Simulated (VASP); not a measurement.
# The band structure of FeSi by spin

FeSi (space group P2₁3, No. 198); a = 4.415 Å. Computed with SCAN in VASP (6 × 6 × 6 k-points). The cell of 8 atoms carries a moment of 4.11 μB. Zero is the Fermi level, the same for both spins.

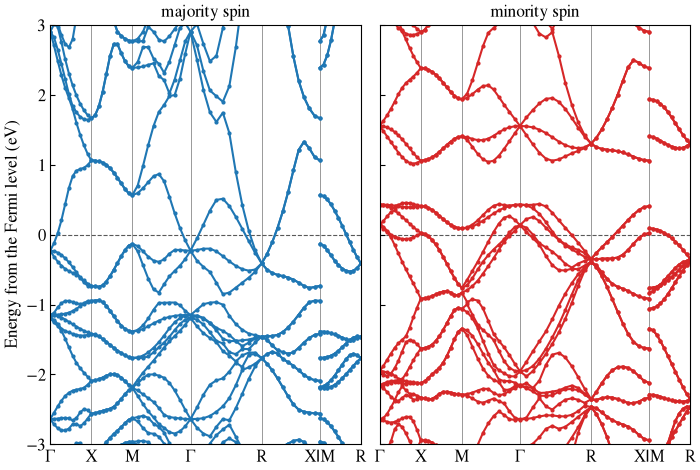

Two majority bands cross the Fermi level. Five minority bands cross the Fermi level. The bands are those of this one magnetic state; whether another order of the moments lies lower isn't tested here.

Measured cost: 4.7 min on 4 MPI ranks of AMD EPYC 7R43 (Zen 3), shared host (VASP, SCF and bands, SCAN, spin-polarised, FeSi, 8 atoms, k-mesh 6×6×6, cutoff 400 eV).
